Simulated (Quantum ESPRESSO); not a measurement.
# Lattice vibrations of LiCl along high-symmetry lines

LiCl, cubic, space group Fm3̄m (No. 225), with a = 4.964 Å. The phonons were computed with LDA in Quantum ESPRESSO by density-functional perturbation theory on 4 × 4 × 4 wavevectors (a plane-wave cutoff of 1102 eV and 8 × 8 × 8 k-points), at the computed lattice constants. Acoustic and optical branches have colours of their own.

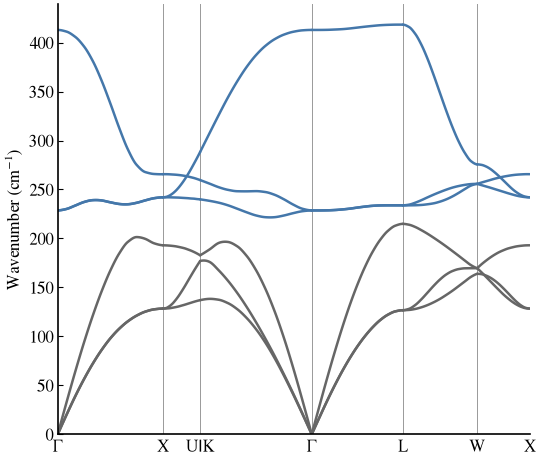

The primitive cell holds two atoms, which makes six branches: three acoustic ones and three optical ones. The top of the dispersion is 418 cm⁻¹, reached at L. Along Γ–X, for example, the two lowest branches coincide: they are the transverse acoustic pair, which reaches 128 cm⁻¹ at X. The slopes of the acoustic branches next to Γ give speeds of sound towards X of 3.6 km/s for the two transverse waves and 5.8 km/s for the longitudinal one.

| point | frequencies (cm⁻¹) |
| --- | --- |
| Γ | 0.0 (3×), 229 (2×), 413 |
| X | 128 (2×), 193, 242 (2×), 266 |
| U, K | 137, 177, 183, 240, 260, 288 |
| L | 127 (2×), 215, 234 (2×), 418 |
| W | 164, 170 (2×), 256 (2×), 276 |

Wall times in the study that this comes from, which may hold more runs than are used here (LDA, LiCl, 2 atoms, k-mesh 8×8×8, cutoff 81 Ry), on shared hosts:

| program | run | q-mesh | hardware | wall time |
| --- | --- | --- | --- | --- |
| Quantum ESPRESSO's pw.x | SCF | – | 4 MPI ranks of Arm Neoverse V2 | 2.9 s |
| Quantum ESPRESSO's ph.x | phonons by linear response | 4×4×4 | 4 MPI ranks of Arm Neoverse V2 | 13 min |
| Quantum ESPRESSO's matdyn.x | phonon dispersion | 4×4×4 | 1 thread of Arm Neoverse V2 | 0.5 s |

Each time is that of one step. Some steps read the files of earlier runs, which need not all be listed here.

[This study's Quantum ESPRESSO runs used version 7.5.]
